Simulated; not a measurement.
**SiP+ (triplet): the correlation ladder at distance Si1–P2 = 2.728 Å, 6-31G**

How much of the correlation energy of SiP+ (triplet) does each wave-function method recover here?

Program: an electronic-structure code, Gaussian basis. Level of theory: 6-31G, core rule «outside noble gas», up to 10 orbitals frozen. These are calculated values, not measurements.

The runs, in order: UHF; CCSD(T) on ROHF; CCSD(T) on UHF; BCCD(T) on ROHF; CISD; CCSDT(Q) on ROHF; CCSDT(Q) on UHF; CISDTQ; CCSDTQ on ROHF; CCSDTQ on UHF; CASSCF and MRCISD+Q, 4 electrons in 4 orbitals; CASSCF and NEVPT2, 4 electrons in 4 orbitals; CASSCF and MRCISD+Q, 8 electrons in 8 orbitals; CASSCF and NEVPT2, 8 electrons in 8 orbitals; Full CI.

20 further runs of the same task are left out: 2 for a known fault of the program, 17 that didn't finish, 1 set aside as unsound or not needed.

## (1) The system

The geometry derives from a PBE0/def2-TZVP stationary point (not a proven minimum). One bond is set to the value named and the two fragments are kept rigid.

2 atoms, charge 1, spin multiplicity 3.

Atoms are counted from 1 here; the program's logs count them from 0.

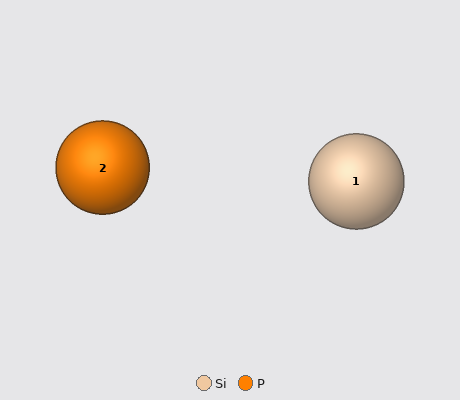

The geometry (silicon light orange, phosphorus orange); atoms are numbered from 1 in the order of the file.

In the tables R marks a restricted open-shell determinant and U an unrestricted one; 'valence' is the active space of 8 electrons in 8 orbitals; 'pair' is the active space of 4 electrons in 4 orbitals; energies count from the table's Hartree-Fock row.

## (2) UHF

in.yaml reads:

```yaml
crystal:
  periodic: [false, false, false]
  atoms:
    - {symbol: Si, position_ang: [0.000000, 0.000000, 0.000000]}
    - {symbol: P, position_ang: [0.000000, 0.000000, 2.728000]}
basis:
  gaussian: {orbitals: 6-31G}
total_charge: 1
magnetization: {spin_polarized: true, initial_magnetization: 2}
hamiltonian: {xc: hf}
output: {orbitals: {seedname: orbitals}}
```

The run is started by

```
> dft run in.yaml --threads 1 --pin off --events-out ev --progress --plain --max-ram 2393MiB
```

Output:

```text
Functional definition: HF
  name "HF"
  cite "Fock, Z. Phys. 61, 126 (1930) doi:10.1007/BF01340294"
  parent pbe
  exchange = exact_x
  correlation = 0
280 factors; integrals over basis functions are off by at most 1.6e-4 eV
mean field evaluation 1: about -17120.1607 eV, gradient 1.1e1 eV
mean field evaluation 2: about -17120.1644 eV, gradient 1.1e1 eV
mean field evaluation 4: about -17122.0793 eV, gradient 1.7e0 eV
mean field evaluation 8: about -17122.4857 eV, gradient 3.9e-1 eV
mean field evaluation 16: about -17122.5205 eV, gradient 3.0e-1 eV
mean field evaluation 32: about -17121.7557 eV, gradient 7.1e0 eV
mean field evaluation 64: about -17122.4679 eV, gradient 8.3e-1 eV
mean field evaluation 96: about -17117.6500 eV, gradient 1.6e1 eV
mean field evaluation 128: about -17121.4185 eV, gradient 3.5e-1 eV
mean field evaluation 160: about -17122.5004 eV, gradient 5.5e-6 eV
mean field evaluation 192: about -17118.1606 eV, gradient 7.5e0 eV
mean field -17122.71327408 eV, -629.2481066305 hartree, gradient 4.3e-6 eV, S^2 2.964567; 12 other end points of the search recorded, 0 dependent functions left out
reference -17122.71327408 eV, -629.2481066305 hartree; 15, 13 occupied and 11, 13 virtual orbitals, 280 factors
Total energy: -17122.71327408 eV, -629.2481066305 hartree
```

Run time: 0.63 s. Hardware: 1 thread of Arm Neoverse V2, shared host.

From the report: ⟨S²⟩ of the determinant 2.965 (pure triplet: 2.00). The determinant is far from a pure spin state, so its energy mixes those of several spin states (harmless only where they are near-degenerate, as at dissociation).

## (3) CCSD(T) on ROHF

in.yaml reads:

```yaml
crystal:
  periodic: [false, false, false]
  atoms:
    - {symbol: Si, position_ang: [0.000000, 0.000000, 0.000000]}
    - {symbol: P, position_ang: [0.000000, 0.000000, 2.728000]}
basis:
  gaussian: {orbitals: 6-31G}
total_charge: 1
magnetization: {spin_polarized: false, initial_magnetization: 2}
correlation: {method: ccsd_t, electrons: outside_noble_gas}
```

The command is unchanged.

Output (excerpt; [...] marks lines left out):

```text
Functional definition: HF
  name "HF"
  cite "Fock, Z. Phys. 61, 126 (1930) doi:10.1007/BF01340294"
  parent pbe
[...]
280 factors; integrals over basis functions are off by at most 1.6e-4 eV
[...]
mean field -17122.18897182 eV, -629.2288388778 hartree, gradient 9.1e-6 eV, S^2 2.000000; 16 other end points of the search recorded, 0 dependent functions left out
[...]
determinant -17122.18897182 eV, -629.2288388778 hartree, with singles and doubles -17124.68185404 eV, -629.3204506099 hartree
determinant -17120.86741330 eV, -629.1802724979 hartree, with singles and doubles -17122.80791969 eV, -629.2515847926 hartree
determinant -17120.58889461 eV, -629.1700371251 hartree, with singles and doubles -17124.14047937 eV, -629.3005554576 hartree
determinant -17120.55591976 eV, -629.1688253215 hartree, with singles and doubles -17123.17792361 eV, -629.2651821860 hartree
[...]
determinant -17118.81963840 eV, -629.1050181586 hartree, with singles and doubles -17120.78889806 eV, -629.1773871161 hartree
determinant -17122.18897182 eV, -629.2288388778 hartree, with singles and doubles -17124.68201541 eV, -629.3204565400 hartree
determinant -17120.58889461 eV, -629.1700371251 hartree, with singles and doubles -17124.20730837 eV, -629.3030113780 hartree
unrestricted determinant -17122.71327408 eV, -629.2481066305 hartree, S^2 2.9646
10 core orbitals not correlated: weight in the atoms' cores, before any rotation towards them, 1.000 or more for the frozen orbitals, at most 0.000 for the correlated occupied ones
reference -17122.18897182 eV, -629.2288388778 hartree; 5, 3 occupied and 11, 13 virtual orbitals, 280 factors
second order -1.62114191 eV of doubles, -0.02301373 eV of singles
cycle   1  -2.49304473 eV  change   -1.1e-6 eV  update   2.0e-6
perturbative correction -0.06729950 eV, -0.0024732109 hartree
Total energy: -17124.74931604 eV, -629.3229297926 hartree
```

Wall time 2.4 s (1 thread of Arm Neoverse V2, shared host).

From the report: correlation -2.5603 eV; T1 0.067; largest double amplitude 0.18.

## (4) CCSD(T) on UHF

Edit in.yaml of step 3 so:

```diff
@@ -8,3 +8,3 @@
 total_charge: 1
-magnetization: {spin_polarized: false, initial_magnetization: 2}
+magnetization: {spin_polarized: true, initial_magnetization: 2}
 correlation: {method: ccsd_t, electrons: outside_noble_gas}
```

The command is unchanged.

Output (excerpt; [...] marks lines left out):

```text
Functional definition: HF
  name "HF"
  cite "Fock, Z. Phys. 61, 126 (1930) doi:10.1007/BF01340294"
  parent pbe
[...]
280 factors; integrals over basis functions are off by at most 1.6e-4 eV
[...]
mean field -17122.71327408 eV, -629.2481066305 hartree, gradient 9.2e-7 eV, S^2 2.964567; 23 other end points of the search recorded, 0 dependent functions left out
determinant -17122.71327408 eV, -629.2481066305 hartree, with singles and doubles -17124.27314658 eV, -629.3054308876 hartree
determinant -17122.50044967 eV, -629.2402854777 hartree, with singles and doubles -17124.69301388 eV, -629.3208607264 hartree
determinant -17121.76680443 eV, -629.2133245124 hartree, with singles and doubles -17123.94155851 eV, -629.2932452509 hartree
determinant -17121.51445220 eV, -629.2040507389 hartree, with singles and doubles -17123.49122863 eV, -629.2766959329 hartree
[...]
determinant -17119.38209754 eV, -629.1256881506 hartree, with singles and doubles -17121.52865975 eV, -629.2045728568 hartree
determinant -17122.71327408 eV, -629.2481066305 hartree, with singles and doubles -17124.31486585 eV, -629.3069640426 hartree
determinant -17122.50044967 eV, -629.2402854777 hartree, with singles and doubles -17124.70090241 eV, -629.3211506243 hartree
10 core orbitals not correlated: weight in the atoms' cores, before any rotation towards them, 1.000 or more for the frozen orbitals, at most 0.000 for the correlated occupied ones
reference -17122.50044967 eV, -629.2402854777 hartree; 5, 3 occupied and 11, 13 virtual orbitals, 280 factors
second order -1.22959096 eV of doubles, -0.00000000 eV of singles
cycle   1  -2.20044917 eV  change    3.6e-6 eV  update   3.6e-6
cycle   2  -2.20044273 eV  change    6.4e-6 eV  update   2.8e-6
perturbative correction -0.06037897 eV, -0.0022188863 hartree
Total energy: -17124.76127138 eV, -629.3233691430 hartree
```

It took 3.4 s on 1 thread of Arm Neoverse V2, shared host.

From the report: ⟨S²⟩ of the determinant 2.385 (pure triplet: 2.00); correlation -2.2608 eV; T1 0.089; largest double amplitude 0.19.

## (5) BCCD(T) on ROHF

Edit in.yaml of step 4 so:

```diff
@@ -8,3 +8,3 @@
 total_charge: 1
-magnetization: {spin_polarized: true, initial_magnetization: 2}
-correlation: {method: ccsd_t, electrons: outside_noble_gas}
+magnetization: {spin_polarized: false, initial_magnetization: 2}
+correlation: {method: bccd_t, electrons: outside_noble_gas}
```

The command is unchanged.

Output (excerpt; [...] marks lines left out):

```text
Functional definition: HF
  name "HF"
  cite "Fock, Z. Phys. 61, 126 (1930) doi:10.1007/BF01340294"
  parent pbe
[...]
280 factors; integrals over basis functions are off by at most 1.6e-4 eV
[...]
mean field -17122.18897182 eV, -629.2288388778 hartree, gradient 9.1e-6 eV, S^2 2.000000; 16 other end points of the search recorded, 0 dependent functions left out
[...]
determinant -17122.18897182 eV, -629.2288388778 hartree, with singles and doubles -17124.68185404 eV, -629.3204506099 hartree
determinant -17120.86741330 eV, -629.1802724979 hartree, with singles and doubles -17122.80791969 eV, -629.2515847926 hartree
determinant -17120.58889461 eV, -629.1700371251 hartree, with singles and doubles -17124.14047937 eV, -629.3005554576 hartree
determinant -17120.55591976 eV, -629.1688253215 hartree, with singles and doubles -17123.17792361 eV, -629.2651821860 hartree
[...]
determinant -17118.81963840 eV, -629.1050181586 hartree, with singles and doubles -17120.78889806 eV, -629.1773871161 hartree
determinant -17122.18897182 eV, -629.2288388778 hartree, with singles and doubles -17124.68201541 eV, -629.3204565400 hartree
determinant -17120.58889461 eV, -629.1700371251 hartree, with singles and doubles -17124.20730837 eV, -629.3030113780 hartree
unrestricted determinant -17122.71327408 eV, -629.2481066305 hartree, S^2 2.9646
10 core orbitals not correlated: weight in the atoms' cores, before any rotation towards them, 1.000 or more for the frozen orbitals, at most 0.000 for the correlated occupied ones
reference -17122.18897182 eV, -629.2288388778 hartree; 5, 3 occupied and 11, 13 virtual orbitals, 280 factors
second order -1.62114191 eV of doubles, -0.02301373 eV of singles
cycle   1  -2.45731681 eV  change    3.6e-2 eV  update   3.1e-2
[...]
cycle  12  -2.44410186 eV  change    3.7e-6 eV  update   5.9e-6
perturbative correction -0.10891275 eV, -0.0040024698 hartree
Total energy: -17124.74198643 eV, -629.3226604344 hartree
```

Run time: 2.5 s. Hardware: 1 thread of Arm Neoverse V2, shared host.

From the report: correlation -2.5530 eV; largest double amplitude 0.17.

## (6) CISD

Edit in.yaml of step 5 so:

```diff
@@ -9,2 +9,2 @@
 magnetization: {spin_polarized: false, initial_magnetization: 2}
-correlation: {method: bccd_t, electrons: outside_noble_gas}
+correlation: {active_space: {ras: {orbitals: [3, 2, 11], electrons: 8, max_holes: 2, max_particles: 2}, fixed_orbitals: true}}
```

The command is unchanged.

Output:

```text
Functional definition: HF
  name "HF"
  cite "Fock, Z. Phys. 61, 126 (1930) doi:10.1007/BF01340294"
  parent pbe
  exchange = exact_x
  correlation = 0
280 factors; integrals over basis functions are off by at most 1.6e-4 eV
mean field evaluation 1: about -17120.2980 eV, gradient 1.5e1 eV
mean field evaluation 2: about -17120.3006 eV, gradient 1.5e1 eV
mean field evaluation 4: about -17121.6162 eV, gradient 5.5e0 eV
mean field evaluation 8: about -17122.1885 eV, gradient 2.0e-1 eV
mean field evaluation 16: about -17120.8707 eV, gradient 6.7e-2 eV
mean field evaluation 32: about -17120.5897 eV, gradient 2.6e-1 eV
mean field evaluation 64: about -17121.5142 eV, gradient 9.6e-1 eV
mean field evaluation 96: about -17121.6758 eV, gradient 1.9e0 eV
mean field -17122.18897182 eV, -629.2288388778 hartree, gradient 9.1e-6 eV, S^2 2.000000; 11 other end points of the search recorded, 0 dependent functions left out
reference -17122.18897182 eV, -629.2288388778 hartree; 15, 13 occupied and 11, 13 virtual orbitals, 280 factors
state -17124.52813955 eV, -629.3148017065 hartree
Total energy: -17124.52813955 eV, -629.3148017065 hartree
```

It took 0.93 s on 1 thread of Arm Neoverse V2, shared host.

From the report: 2,750 determinants.

## (7) CCSDT(Q) on ROHF

Edit in.yaml of step 6 so:

```diff
@@ -9,2 +9,2 @@
 magnetization: {spin_polarized: false, initial_magnetization: 2}
-correlation: {active_space: {ras: {orbitals: [3, 2, 11], electrons: 8, max_holes: 2, max_particles: 2}, fixed_orbitals: true}}
+correlation: {method: ccsdt_q, electrons: outside_noble_gas}
```

The command is unchanged.

Output (excerpt; [...] marks lines left out):

```text
Functional definition: HF
  name "HF"
  cite "Fock, Z. Phys. 61, 126 (1930) doi:10.1007/BF01340294"
  parent pbe
[...]
494 factors; integrals over basis functions are off by at most 3.7e-8 eV
[...]
mean field -17122.18903760 eV, -629.2288412953 hartree, gradient 9.9e-6 eV, S^2 2.000000; 16 other end points of the search recorded, 0 dependent functions left out
[...]
determinant -17122.18903760 eV, -629.2288412953 hartree, with singles and doubles -17124.68192814 eV, -629.3204533329 hartree
determinant -17120.86751797 eV, -629.1802763446 hartree, with singles and doubles -17122.80802278 eV, -629.2515885811 hartree
determinant -17120.58899622 eV, -629.1700408589 hartree, with singles and doubles -17124.14053196 eV, -629.3005573900 hartree
determinant -17120.55605392 eV, -629.1688302519 hartree, with singles and doubles -17123.17844647 eV, -629.2652014005 hartree
[...]
determinant -17118.81983533 eV, -629.1050253956 hartree, with singles and doubles -17120.78908766 eV, -629.1773940840 hartree
determinant -17122.18903760 eV, -629.2288412953 hartree, with singles and doubles -17124.68208782 eV, -629.3204592008 hartree
determinant -17120.58899622 eV, -629.1700408589 hartree, with singles and doubles -17124.20736525 eV, -629.3030134684 hartree
[...]
unrestricted determinant -17122.71334134 eV, -629.2481091024 hartree, S^2 2.9646
10 core orbitals not correlated: weight in the atoms' cores, before any rotation towards them, 1.000 or more for the frozen orbitals, at most 0.000 for the correlated occupied ones
reference -17122.18903760 eV, -629.2288412953 hartree; 5, 3 occupied and 11, 13 virtual orbitals, 494 factors
second order -1.62119769 eV of doubles, -0.02301113 eV of singles
cycle   1  -2.07807776 eV  change   -4.3e-1 eV  update   1.1e-1
[...]
cycle  22  -2.60588242 eV  change    3.9e-7 eV  update   3.9e-7
perturbative correction -0.00857074 eV, -0.0003149689 hartree
Total energy: -17124.80349076 eV, -629.3249206767 hartree
```

It took 5 s on 1 thread of Arm Neoverse V2, shared host.

From the report: correlation -2.6145 eV; T1 0.072; largest double amplitude 0.19.

## (8) CCSDT(Q) on UHF

Edit in.yaml of step 7 so:

```diff
@@ -8,3 +8,3 @@
 total_charge: 1
-magnetization: {spin_polarized: false, initial_magnetization: 2}
+magnetization: {spin_polarized: true, initial_magnetization: 2}
 correlation: {method: ccsdt_q, electrons: outside_noble_gas}
```

Same command.

Output (excerpt; [...] marks lines left out):

```text
Functional definition: HF
  name "HF"
  cite "Fock, Z. Phys. 61, 126 (1930) doi:10.1007/BF01340294"
  parent pbe
[...]
494 factors; integrals over basis functions are off by at most 3.7e-8 eV
[...]
mean field -17122.71334134 eV, -629.2481091024 hartree, gradient 1.0e-6 eV, S^2 2.964562; 23 other end points of the search recorded, 0 dependent functions left out
determinant -17122.71334134 eV, -629.2481091024 hartree, with singles and doubles -17124.27322302 eV, -629.3054336967 hartree
determinant -17122.50051182 eV, -629.2402877615 hartree, with singles and doubles -17124.69308853 eV, -629.3208634695 hartree
determinant -17121.76693274 eV, -629.2133292276 hartree, with singles and doubles -17123.94167432 eV, -629.2932495067 hartree
determinant -17121.51457659 eV, -629.2040553102 hartree, with singles and doubles -17123.49134207 eV, -629.2767001019 hartree
[...]
determinant -17119.38223273 eV, -629.1256931187 hartree, with singles and doubles -17121.52877406 eV, -629.2045770578 hartree
determinant -17122.71334134 eV, -629.2481091024 hartree, with singles and doubles -17124.31493597 eV, -629.3069666193 hartree
determinant -17122.50051182 eV, -629.2402877615 hartree, with singles and doubles -17124.70097957 eV, -629.3211534599 hartree
10 core orbitals not correlated: weight in the atoms' cores, before any rotation towards them, 1.000 or more for the frozen orbitals, at most 0.000 for the correlated occupied ones
reference -17122.50051182 eV, -629.2402877615 hartree; 5, 3 occupied and 11, 13 virtual orbitals, 494 factors
second order -1.22961691 eV of doubles, -0.00000000 eV of singles
cycle   1  -1.61014416 eV  change   -3.8e-1 eV  update   9.4e-2
[...]
cycle  25  -2.29653507 eV  change    2.4e-7 eV  update   1.7e-7
perturbative correction -0.01025981 eV, -0.0003770409 hartree
Total energy: -17124.80730669 eV, -629.3250609096 hartree
```

It took 6.5 s on 1 thread of Arm Neoverse V2, shared host.

From the report: ⟨S²⟩ of the determinant 2.385 (pure triplet: 2.00); correlation -2.3068 eV; T1 0.094; largest double amplitude 0.20.

## (9) CISDTQ

in.yaml reads:

```yaml
crystal:
  periodic: [false, false, false]
  atoms:
    - {symbol: Si, position_ang: [0.000000, 0.000000, 0.000000]}
    - {symbol: P, position_ang: [0.000000, 0.000000, 2.728000]}
basis:
  gaussian: {orbitals: 6-31G}
total_charge: 1
magnetization: {spin_polarized: false, initial_magnetization: 2}
correlation: {active_space: {ras: {orbitals: [3, 2, 11], electrons: 8, max_holes: 4, max_particles: 4}, fixed_orbitals: true}}
```

Same command.

Output:

```text
Functional definition: HF
  name "HF"
  cite "Fock, Z. Phys. 61, 126 (1930) doi:10.1007/BF01340294"
  parent pbe
  exchange = exact_x
  correlation = 0
280 factors; integrals over basis functions are off by at most 1.6e-4 eV
mean field evaluation 1: about -17120.2980 eV, gradient 1.5e1 eV
mean field evaluation 2: about -17120.3006 eV, gradient 1.5e1 eV
mean field evaluation 4: about -17121.6162 eV, gradient 5.5e0 eV
mean field evaluation 8: about -17122.1885 eV, gradient 2.0e-1 eV
mean field evaluation 16: about -17120.8707 eV, gradient 6.7e-2 eV
mean field evaluation 32: about -17120.5897 eV, gradient 2.6e-1 eV
mean field evaluation 64: about -17121.5142 eV, gradient 9.6e-1 eV
mean field evaluation 96: about -17121.6758 eV, gradient 1.9e0 eV
mean field -17122.18897182 eV, -629.2288388778 hartree, gradient 9.1e-6 eV, S^2 2.000000; 11 other end points of the search recorded, 0 dependent functions left out
reference -17122.18897182 eV, -629.2288388778 hartree; 15, 13 occupied and 11, 13 virtual orbitals, 280 factors
state -17124.79478927 eV, -629.3246009030 hartree
Total energy: -17124.79478927 eV, -629.3246009030 hartree
```

It took 3 s on 1 thread of Arm Neoverse V2, shared host.

From the report: 142,604 determinants.

## (10) CCSDTQ on ROHF

Edit in.yaml of step 9 so:

```diff
@@ -9,2 +9,2 @@
 magnetization: {spin_polarized: false, initial_magnetization: 2}
-correlation: {active_space: {ras: {orbitals: [3, 2, 11], electrons: 8, max_holes: 4, max_particles: 4}, fixed_orbitals: true}}
+correlation: {method: ccsdtq, electrons: outside_noble_gas}
```

The command is unchanged.

Output (excerpt; [...] marks lines left out):

```text
Functional definition: HF
  name "HF"
  cite "Fock, Z. Phys. 61, 126 (1930) doi:10.1007/BF01340294"
  parent pbe
[...]
494 factors; integrals over basis functions are off by at most 3.7e-8 eV
[...]
mean field -17122.18903760 eV, -629.2288412953 hartree, gradient 9.9e-6 eV, S^2 2.000000; 16 other end points of the search recorded, 0 dependent functions left out
[...]
determinant -17122.18903760 eV, -629.2288412953 hartree, with singles and doubles -17124.68192814 eV, -629.3204533329 hartree
determinant -17120.86751797 eV, -629.1802763446 hartree, with singles and doubles -17122.80802278 eV, -629.2515885811 hartree
determinant -17120.58899622 eV, -629.1700408589 hartree, with singles and doubles -17124.14053196 eV, -629.3005573900 hartree
determinant -17120.55605392 eV, -629.1688302519 hartree, with singles and doubles -17123.17844647 eV, -629.2652014005 hartree
[...]
determinant -17118.81983533 eV, -629.1050253956 hartree, with singles and doubles -17120.78908766 eV, -629.1773940840 hartree
determinant -17122.18903760 eV, -629.2288412953 hartree, with singles and doubles -17124.68208782 eV, -629.3204592008 hartree
determinant -17120.58899622 eV, -629.1700408589 hartree, with singles and doubles -17124.20736525 eV, -629.3030134684 hartree
[...]
unrestricted determinant -17122.71334134 eV, -629.2481091024 hartree, S^2 2.9646
10 core orbitals not correlated: weight in the atoms' cores, before any rotation towards them, 1.000 or more for the frozen orbitals, at most 0.000 for the correlated occupied ones
reference -17122.18903760 eV, -629.2288412953 hartree; 5, 3 occupied and 11, 13 virtual orbitals, 494 factors
second order -1.62119769 eV of doubles, -0.02301113 eV of singles
cycle   1  -2.07807776 eV  change   -4.3e-1 eV  update   1.1e-1
[...]
cycle  24  -2.61282957 eV  change    1.0e-7 eV  update   6.1e-7
Total energy: -17124.80186718 eV, -629.3248610111 hartree
```

Run time: 20 s. Hardware: 1 thread of Arm Neoverse V2, shared host.

From the report: correlation -2.6128 eV; T1 0.071; largest double amplitude 0.19.

[end of part 1 of 2]
